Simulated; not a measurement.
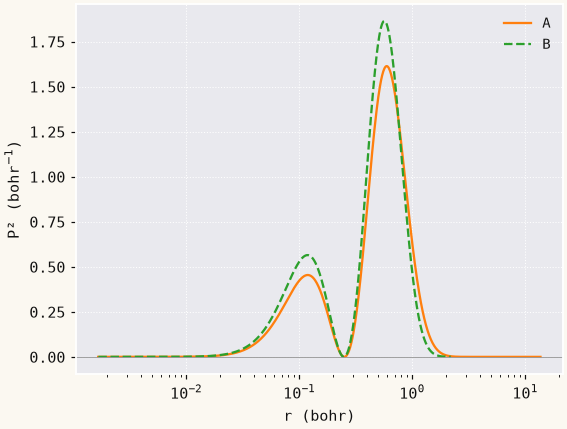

Two charge states of zinc were computed: Zn in [Ar] 3d10 4s1 4p1 (4p1/2: 1); Zn⁹⁺ in [Ne] 3s1 3p6 3d4 (3d3/2: 4). Method: Dirac Kohn-Sham, relativistic LDA (MacDonald-Vosko exchange, VWN5 correlation), spin-unpolarised, spherical densities, finite nucleus; computed with the in-house radial solver.

The plot shows P² of the 3p3/2 orbital in both runs (large components where relativistic).

Q: Which curve belongs to which run?

Answer: A is Zn in [Ar] 3d10 4s1 4p1 (4p1/2: 1) (⟨r⟩ = 0.718 bohr, eigenvalue −84.3 eV); B is Zn⁹⁺ in [Ne] 3s1 3p6 3d4 (3d3/2: 4) (⟨r⟩ = 0.643 bohr, eigenvalue −293.2 eV). Fewer electrons screen less, so the orbital shrinks.

Run times: of two timed runs behind this, the shorter needed 0.1 s of wall time and the longer 0.16 s, on one thread (processor not recorded).
